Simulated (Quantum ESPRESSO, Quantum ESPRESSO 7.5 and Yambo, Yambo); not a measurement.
## A GW chain in Yambo: InSe (GaSe-type monolayer)

How does a plane-wave GW calculation on InSe (GaSe-type monolayer) run from the first input to the gap?

Program: Quantum ESPRESSO 7.5 and Yambo 5.3.0. Level of theory: PBE and many-body steps on it, plane waves. Results are calculated unless marked as measured.

**What was measured.**

- Gap 2.84 ± 0.05 eV: optical, A exciton (c-v at Gamma) from PL; photoluminescence; 300 K; monolayer (exfoliated monolayer) (“Indirect to direct gap crossover in two-dimensional InSe revealed by ARPES”, 2019, arxiv:1901.06943).

Report form: the programs' logs are mostly left out.

### 1. The structure

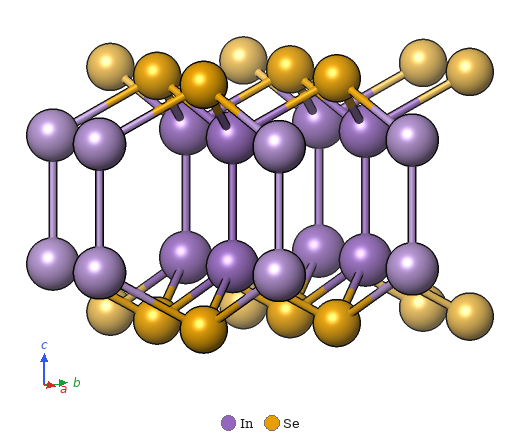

The cell as given, from the side, with the c axis up (indium purple, selenium orange). 2×2×1 cells are drawn. Some periodic images of atoms are drawn too.

The cell holds 4 atoms: 2 In and 2 Se. Cell: a = 4.088 Å, b = 4.088 Å, c = 19.000 Å, α = 90.0°, β = 90.0°, γ = 120.0°. Vacuum lies along c.

The structure was relaxed with PBE. The runs that relaxed it are not among those shown.

### 2. Ground state

This step: Quantum ESPRESSO 7.5; DFT, PBE, plane waves, norm-conserving pseudopotentials.

The ground-state density comes first.

File pw.in:

```
&control
  calculation = 'scf'
  prefix = 'x'
  outdir = 'o'
  pseudo_dir = 'pseudo'
/
&system
  ibrav = 0
  nat = 4
  ntyp = 2
  ecutwfc = 104.0
  nbnd = 51
  force_symmorphic = .true.
/
&electrons
  conv_thr = 1e-10
  electron_maxstep = 80
  mixing_beta = 0.5
/
ATOMIC_SPECIES
  In 114.82 In.upf
  Se 78.971 Se.upf
CELL_PARAMETERS angstrom
  4.0881430588 -0.0000000002 0.0000000000
  -2.0440715292 3.5404357433 0.0000000000
  0.0000000000 0.0000000000 19.0000000000
ATOMIC_POSITIONS crystal
  In 0.3333333333 0.6666666667 0.5743530477
  In 0.3333333333 0.6666666667 0.4256469523
  Se 0.6666666667 0.3333333333 0.6413632745
  Se 0.6666666667 0.3333333333 0.3586367255
K_POINTS automatic
  9 9 1 0 0 0
```

On the command line:

```bash
OMP_NUM_THREADS=1 mpirun -n 8 pw.x -nk 8 -in pw.in > pw.out
```

It took 99 s on 8 MPI ranks of Arm Neoverse V2, shared host; peak memory 2.9 GiB; 12 min of CPU time.

This step gave:

```yaml
total_energy: -29265.6003 eV
gap: 1.393 eV
k_of_the_valence_top: 0, 0.1111, 0
k_of_the_conduction_bottom: 0, 0, 0
least_direct_gap: 1.457 eV
```

The gap is indirect, with the least direct gap 0.06 eV higher.

### 3. Bands along the symmetry lines

The cheap functional maps the bands first; the places of the edges decide which points the dearer methods must see.

File pw.in:

```
&control
  calculation = 'bands'
  prefix = 'x'
  outdir = 'o'
  pseudo_dir = 'pseudo'
/
&system
  ibrav = 0
  nat = 4
  ntyp = 2
  ecutwfc = 104.0
  nbnd = 51
  force_symmorphic = .true.
/
&electrons
  conv_thr = 1e-9
  electron_maxstep = 80
  diago_full_acc = .true.
  diago_thr_init = 5e-6
/
ATOMIC_SPECIES
  In 114.82 In.upf
  Se 78.971 Se.upf
CELL_PARAMETERS angstrom
  4.0881430588 -0.0000000002 0.0000000000
  -2.0440715292 3.5404357433 0.0000000000
  0.0000000000 0.0000000000 19.0000000000
ATOMIC_POSITIONS crystal
  In 0.3333333333 0.6666666667 0.5743530477
  In 0.3333333333 0.6666666667 0.4256469523
  Se 0.6666666667 0.3333333333 0.6413632745
  Se 0.6666666667 0.3333333333 0.3586367255
K_POINTS crystal
  25
  0.00000000 0.00000000 0.00000000 1
  0.06250000 0.00000000 0.00000000 1
  0.12500000 0.00000000 0.00000000 1
  0.18750000 0.00000000 0.00000000 1
  0.25000000 0.00000000 0.00000000 1
  0.31250000 0.00000000 0.00000000 1
  0.37500000 0.00000000 0.00000000 1
  0.43750000 0.00000000 0.00000000 1
  0.50000000 0.00000000 0.00000000 1
  0.47916667 0.04166667 0.00000000 1
  0.45833333 0.08333333 0.00000000 1
  0.43750000 0.12500000 0.00000000 1
  0.41666666 0.16666666 0.00000000 1
  0.39583333 0.20833333 0.00000000 1
  0.37500000 0.25000000 0.00000000 1
  0.35416666 0.29166666 0.00000000 1
  0.33333333 0.33333333 0.00000000 1
  0.29166666 0.29166666 0.00000000 1
  0.25000000 0.25000000 0.00000000 1
  0.20833333 0.20833333 0.00000000 1
  0.16666666 0.16666666 0.00000000 1
  0.12500000 0.12500000 0.00000000 1
  0.08333333 0.08333333 0.00000000 1
  0.04166667 0.04166667 0.00000000 1
  0.00000000 0.00000000 0.00000000 1
```

The job ended after 41 s (8 MPI ranks; peak memory 2.5 GiB; 5.2 min of CPU time).

Numbers from this step:

* gap: 1.386 eV
* k of the valence top: 0.0833, 0.0833, 0
* k of the conduction bottom: 0, 0, 0
* least direct gap: 1.457 eV

The gap is 1.386 eV, −0.008 eV from the run before at this level.

The electronic bands at the labelled points (eV, zero at the top of the highest filled band):

```csv
point,band 42,band 43,band 44,band 45,band 46,band 47,band 48,band 49
Γ,-0.60,-0.53,-0.53,-0.07,1.39,2.60,4.86,4.86
M,-1.59,-1.54,-1.42,-0.92,2.16,2.26,4.16,4.45
K,-2.74,-1.73,-1.28,-1.08,2.59,2.94,4.01,5.05
Γ,-0.60,-0.53,-0.53,-0.07,1.39,2.60,4.86,4.86
```

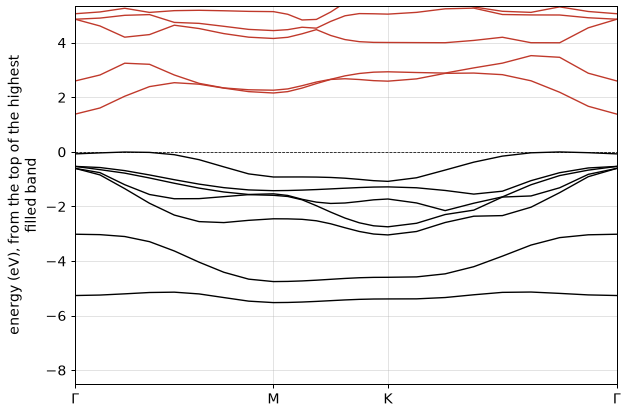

Electronic bands along the path; lines of filled and empty bands in two colours.

### 4. Empty states on the mesh, 6×6×1 mesh, 123 bands

The sums over transitions need many empty states on a uniform mesh; this step solves for them.

File pw.in:

```
&control
  calculation = 'nscf'
  prefix = 'x'
  outdir = 'o'
  pseudo_dir = 'pseudo'
/
&system
  ibrav = 0
  nat = 4
  ntyp = 2
  ecutwfc = 104.0
  nbnd = 123
  force_symmorphic = .true.
/
&electrons
  conv_thr = 1e-9
  electron_maxstep = 80
  diago_full_acc = .true.
  diago_thr_init = 5e-6
/
ATOMIC_SPECIES
  In 114.82 In.upf
  Se 78.971 Se.upf
CELL_PARAMETERS angstrom
  4.0881430588 -0.0000000002 0.0000000000
  -2.0440715292 3.5404357433 0.0000000000
  0.0000000000 0.0000000000 19.0000000000
ATOMIC_POSITIONS crystal
  In 0.3333333333 0.6666666667 0.5743530477
  In 0.3333333333 0.6666666667 0.4256469523
  Se 0.6666666667 0.3333333333 0.6413632745
  Se 0.6666666667 0.3333333333 0.3586367255
K_POINTS automatic
  6 6 1 0 0 0
```

On the command line:

```bash
OMP_NUM_THREADS=1 mpirun -n 8 pw.x -nk 4 -in pw.in > pw.out
```

The job ended after 55 s (8 MPI ranks; peak memory 2.1 GiB).

Numbers from this step:

| Property | Result |
| --- | --- |
| gap | 1.392 eV |
| k of the valence top | 0, 0.1667, 0 |
| k of the conduction bottom | 0, 0, 0 |
| least direct gap | 1.457 eV |
| k points computed | 7 |
| lowest point of the top converged band, above the valence top | 25.54 eV |

On this mesh the gap is 1.392 eV.

### 5. Conversion and set-up

This step: Yambo 5.3.0; conversion and set-up on PBE, plane waves, norm-conserving pseudopotentials.

The states are converted to the many-body program's format and the q mesh is built.

On the command line:

```bash
(cd o/x.save; p2y > p2y.log; mv SAVE ../..); yambo > setup.log
```

Hardware: 1 MPI rank.

### 6. Screening and self-energy, 6×6×1 mesh, 123 bands, screening to 88.4 eV

Now the one-shot GW correction: screening in the RPA, then the self-energy of the levels asked for.

This step: G0W0 on PBE, plane waves, norm-conserving pseudopotentials.

File gw1.in:

```
HF_and_locXC
gw0
dyson
ppa
em1d
rim_cut
rim_w
RandQpts= 3000000
RandGvec= 100 RL
CUTGeo= "slab z"
RandGvecW= 9 RL
EXXRLvcs= 104 Ry
VXCRLvcs= 416 Ry
Chimod= "HARTREE"
% BndsRnXp
 1 | 123 |
%
NGsBlkXp= 6.5 Ry
% LongDrXp
 1 | 1 | 0 |
%
% GbndRnge
 1 | 123 |
%
DysSolver= "n"
ExtendOut
PPAPntXp= 27.21138 eV
% QPkrange
 2 | 2 | 44 | 47 |
 1 | 1 | 44 | 47 |
%
```

On the command line:

```bash
OMP_NUM_THREADS=2 mpirun -n 4 yambo -F gw1.in -J gw1 -C gw1 > gw1.log
```

Hardware: 4 MPI ranks.

This step gave:

```yaml
g0w0_gap_on_the_points_computed: 2.729 eV
starting_gap_on_the_mesh: 1.392 eV
k_of_the_valence_top: 0, 0.1667, 0
k_of_the_conduction_bottom: 0, 0, 0
least_direct_g0w0_gap_on_the_computed_points: 2.816 eV
z_at_the_valence_top: 0.7725
z_at_the_conduction_bottom: 0.7875
```

The gap on the mesh goes from 1.39 eV to 2.73 eV, a correction of +1.34 eV.

Limits: finite bands, cutoff and mesh; no spin-orbit coupling. v1 is the top filled band, c1 the lowest empty one. Levels before and after the correction, in eV, zero at the valence-band top of each column:

```csv
,conduction bottom,valence top
Kohn-Sham,1.39,0.00
G0W0,2.73,0.00
```

```csv
,level,energy (eV)
Kohn-Sham,Γ v2,-0.524
Kohn-Sham,Γ v1,-0.065
Kohn-Sham,Γ c1,1.392
Kohn-Sham,Γ c2,2.607
Kohn-Sham,(0 0.167 0) v2,-0.782
Kohn-Sham,(0 0.167 0) v1,0.000
Kohn-Sham,(0 0.167 0) c1,2.303
Kohn-Sham,(0 0.167 0) c2,3.313
G0W0,Γ v2,-0.371
G0W0,Γ v1,-0.087
G0W0,Γ c1,2.729
G0W0,Γ c2,3.889
G0W0,(0 0.167 0) v2,-0.675
G0W0,(0 0.167 0) v1,0.000
G0W0,(0 0.167 0) c1,3.846
G0W0,(0 0.167 0) c2,4.609
```

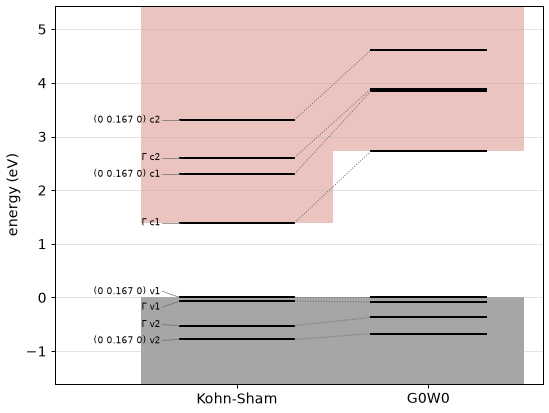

Levels before and after the correction. Shaded: valence and conduction bands.

### 7. Where the time went

Times are wall times on the hardware named with each run, good to a factor of about two.

```csv
step,time,memory (GiB)
ground state,99 s,2.9
bands along the symmetry lines,41 s,2.5
empty states on the mesh,55 s,2.1
```

### 8. Results

```yaml
pbe_gap: 1.39 eV, indirect
g0w0_gap_on_the_mesh: 2.73 eV
gw_settings: 6×6×1 mesh, 123 bands, screening to 88.4 eV, Godby-Needs plasmon pole
known_limits: not at the basis limit; no spin-orbit coupling
```

**Reading.** G0W0 moves the gap on the mesh from 1.39 eV to 2.73 eV (+1.34 eV), with Z of 0.77 and 0.79 at the edges. Only 2 of the mesh's irreducible points were corrected, so a valley elsewhere could overtake. The dearest step here is «screening and self-energy». Against experiment, by G0W0@PBE: the direct gap of 2.82 eV lies −0.02 eV from the measured 2.84 ± 0.05 eV (exciton, 300 K, 2019). An exciton line or allowed optical edge lies below the quasiparticle gap by the binding energy; a forbidden edge can push the onset above it. The computed sheet is free-standing; a substrate or cover screens it further and lowers both gap and binding, while the exciton line moves little. The calculation has static nuclei and no excitons; a measured gap holds zero-point and thermal motion, which mostly lowers it. Bands and cutoff are finite, so the gap is not at the basis limit. The miss can reach some tenths of an eV and take either sign; the mesh is an error of its own. In the G0W0 run levels were corrected at 2 k points alone, so a gap called «on the mesh» is the least over those, and an edge elsewhere would be missed. The many-body steps are scalar-relativistic: spin-orbit coupling is not in them.

[Paths, hosts, dates, memory and timing lines, banners, echoed tables and standing remarks are left out of the program output.]

[Logs are printed without paths, hosts, clocks, repeated set-up lines and the standing remarks that a program may print on its own settings, such as how far it seeks lower states.]

[Runs of the session that timed out or met a known fault of the program may be left out.]

[Hosts, paths, dates, database ids (printed as entryN), source tags and the programs' standing remarks are cut or masked in the printed files.]
